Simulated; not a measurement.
# Nb2O5: what the fields show

Input

```
crystal:
  lattice:
    - [6.4872092579, -1.9221783285, 0.0107157237]
    - [6.4872092579, 1.9221783285, 0.0107157237]
    - [-0.0520718738, 0.0, 4.0283885796]
  atoms:
    - { symbol: Nb, position: [0.8532017058, 0.8532017058, 0.9823370385] }
    - { symbol: Nb, position: [0.1463365848, 0.1463365848, 0.0175008598] }
    - { symbol: O, position: [0.8492497334, 0.8492497334, 0.5357255532] }
    - { symbol: O, position: [0.1509421858, 0.1509421858, 0.4645293347] }
    - { symbol: O, position: [0.0005580232, 0.0005580232, -0.0066935004] }
    - { symbol: O, position: [0.6833852744, 0.6833852744, -0.0329210744] }
    - { symbol: O, position: [0.3185459354, 0.3185459354, 1.0403010136] }
basis:
  ecutwfc: 520.0
kpoints:
  mp_grid: { grid: [8, 8, 8] }
hamiltonian:
  xc: pbe
  pseudopotentials: { kind: paw, paw: { folder: soft_1 } }
scf:
  occupations: { method: gaussian, width: 0.05 }
output:
  forces: true
  stress: true
  eigenvalues: true
  write_density: true
  write_potential: true
  elf: true
  volumetric_format: npy
```

Run with:

```sh
dft run input.yaml --threads 4 --pin off --max-ram 8192MiB --backend cpu --events-out ev --progress --plain --runs-dir out
```

Below, planes, directions and counts refer to the conventional cell (a = 12.97 Å, b = 3.84 Å, c = 4.03 Å, α = 90.00°, β = 90.65°, γ = 90.00°).

Space group Cm; a point of a scan over the structure, not its minimum; a structure from a database of computed crystals, not necessarily the ambient phase; not relaxed (largest force 0.7 eV/Å); PAW files of the earlier set (soft_1).

All numbers below come from DFT PBE, scalar-relativistic, plane waves, PAW.

Core electrons are frozen (PAW), and the valence fields are smoothed inside the atomic spheres.

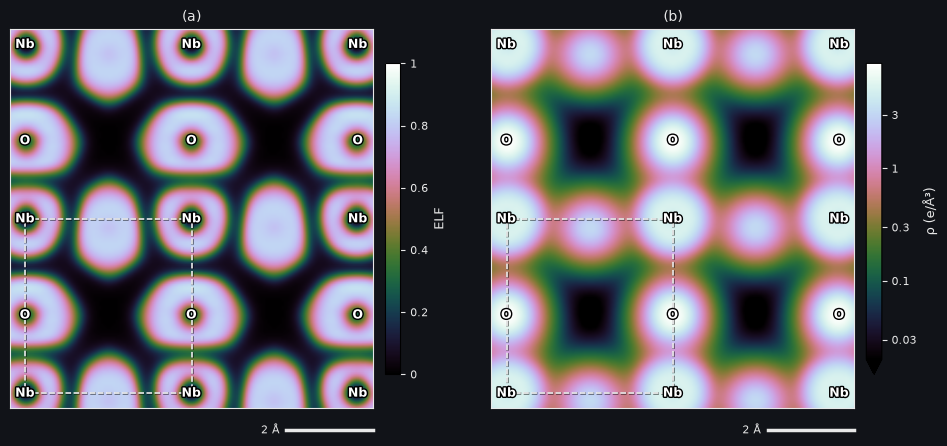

Figure 1. (a) ELF; (b) valence charge density (pseudo) on the (100) plane of the conventional cell.

What do the fields say about this system?

Answer.
- Atoms in the plane: Nb and O.
- Atoms just off the plane (O, 0.5 Å away) can leave unmarked features too.
- Nb–O (1.80 Å): ρ at the midpoint is about 1.4 e/Å³; the ELF peaks at about 0.80 in the valence shell of O, 0.5 Å from its nucleus, and drops to about 0.30 between the two atoms.
- Between the atoms the lowest density in this plane is 0.01 e/Å³.
- The features right at Nb lie inside the PAW spheres, where the map follows smoothed inner orbitals and isn't to be read closely.

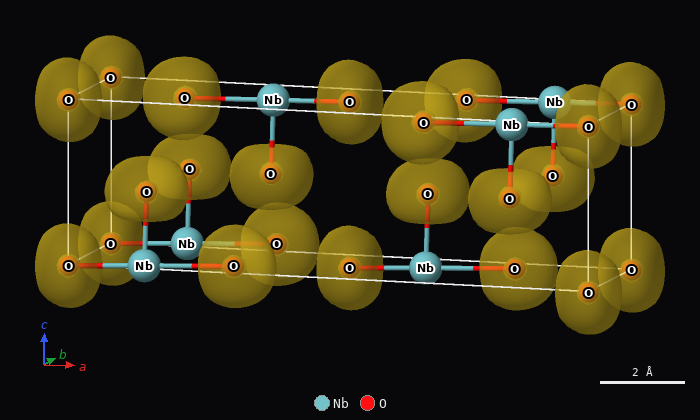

Figure 2. Isosurface of the electron localisation function at 0.6 (yellow), seen at an oblique angle. Only the valence region is drawn (cores and ρ < 0.01 e/Å³ removed). Sticks mark near contacts.

Where are the electrons localised?

Answer. At this value the surface marks out ten regions wrapped around O (the valence shell of each), counted in one cell of 14 atoms. Regions shared between cells count once.


 Nb–O (1.89 Å): the ELF peaks at about 0.80 in the valence shell of O, 0.5 Å from its nucleus, and drops to about 0.25 between the two atoms (no shared electron pair shows on this line).

Does the calculation make it a metal, or give it a gap?

Answer. It is gapped, with a Kohn–Sham gap of 2.3 eV on the k-point mesh, an upper bound to the gap of this method.

The PBE single point behind this (7 atoms in its input) took 21 s of wall time on 4 threads of Arm Neoverse V2, with a peak memory of 0.81 GiB. The host was shared, so the time is rough. The program was a development build.
